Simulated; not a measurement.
## CH3NOS: single-point calculation

CH3NOS, computed with RHF-MP2, frozen core/def2-QZVPP.

The geometry comes from this level: PBE0-D4/def2-TZVP.

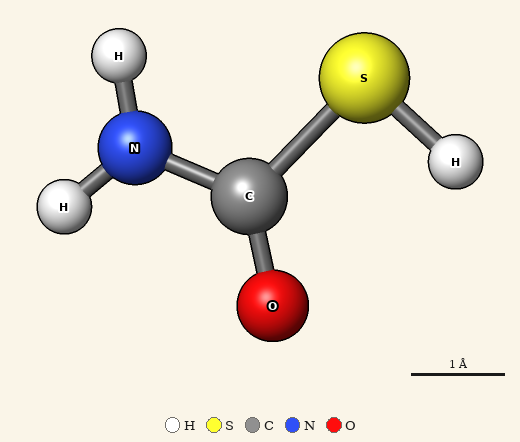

*The structure as given in the input (ball-and-stick view, seen at a tilt).*

### Input
```yaml
crystal:
  periodic: [false, false, false]
  atoms:
    - {symbol: H, position_ang: [-1.877518, 0.146376, 0.412026]}
    - {symbol: S, position_ang: [-1.141973, 1.157188, -0.068833]}
    - {symbol: C, position_ang: [0.349169, 0.149524, -0.129438]}
    - {symbol: N, position_ang: [1.411549, 0.842791, -0.595211]}
    - {symbol: O, position_ang: [0.379818, -1.003858, 0.208601]}
    - {symbol: H, position_ang: [1.346695, 1.805633, -0.868326]}
    - {symbol: H, position_ang: [2.292258, 0.364157, -0.666229]}
basis:
  gaussian: {orbitals: "def2-QZVPP.json"}
correlation: {method: mp2}
```

Run on 4 threads of Arm Neoverse V1, 23 GiB of memory available, shared host.

Command:
```bash
dft run in.yaml --threads 4 --pin off --events-out ev --progress --plain --max-ram 9574MiB
```

### What the program printed
```
Functional definition: HF
  name "HF"
  cite "Fock, Z. Phys. 61, 126 (1930) doi:10.1007/BF01340294"
  parent pbe
  exchange = exact_x
  correlation = 0
2019 factors; integrals over basis functions are off by at most 8.7e-4 eV
mean field evaluation 1: about -15413.3469 eV, gradient 4.4e1 eV
mean field evaluation 2: about -15413.4797 eV, gradient 4.4e1 eV
mean field evaluation 4: about -15417.2987 eV, gradient 4.7e0 eV
mean field evaluation 8: about -15417.3857 eV, gradient 5.3e-1 eV
mean field evaluation 16: about -15417.3883 eV, gradient 3.1e-6 eV
mean field -15417.38834272 eV, -566.5785713139 hartree, gradient 3.1e-6 eV, S^2 0.000000; 0 other end points of the search recorded, 0 dependent functions left out
8 core orbitals not correlated: weight in the atoms' cores, before any rotation towards them, 1.000 or more for the frozen orbitals, at most 0.000 for the correlated occupied ones
reference -15417.38834272 eV, -566.5785713139 hartree; 12, 12 occupied and 311, 311 virtual orbitals, 2019 factors
second order -22.66471226 eV of doubles, -0.00000000 eV of singles
Total energy: -15440.05305499 eV, -567.4114841269 hartree
```

### Results in brief

| quantity | value |
| --- | --- |
| outcome | converged |
| total energy | −15440.0531 eV |
| mean-field energy | −15417.3883 eV |
| SCF solution under orbital rotations | stable |
| wall time | 15 s (CPU time 39 s) |
| peak memory | 1.2 GiB |
